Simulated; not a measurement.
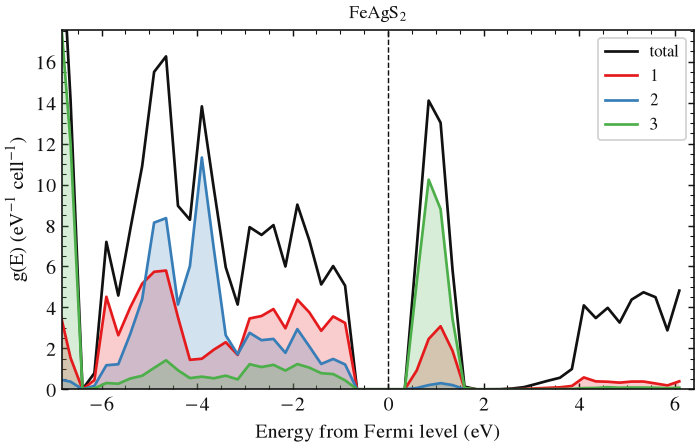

Density of states. Energies are counted from the Fermi level. The partial curves are projected on Löwdin-orthogonalised atomic shells.

Calculation on FeAgS₂, space group I-42d, 8 atoms in the cell, a database entry, rescaled.

Method: DFT with r2SCAN, PAW plane waves, Ueff = 2.06 eV on Fe d, spin-polarised, 5×5×5 k mesh, 500 eV cutoff.

**The numbered curves are projections. Which is which? The candidates: Ag 4d, Fe 3d, S 3p.**

1 is S 3p; 2 is Ag 4d; 3 is Fe 3d.

**Is there a gap at the Fermi level, and how wide?**

There is a gap; over the k points computed it is 1.30 eV.

Gaps of Fe, Co and Ni magnets come out somewhat low on these PAW datasets. The run kept no symmetry, so the electronic state (orbital or magnetic order) can be less symmetric than the lattice.

The run behind this (8 atoms in its input) needed 10 min (wall time) on one thread (processor not recorded). The program was a development build.
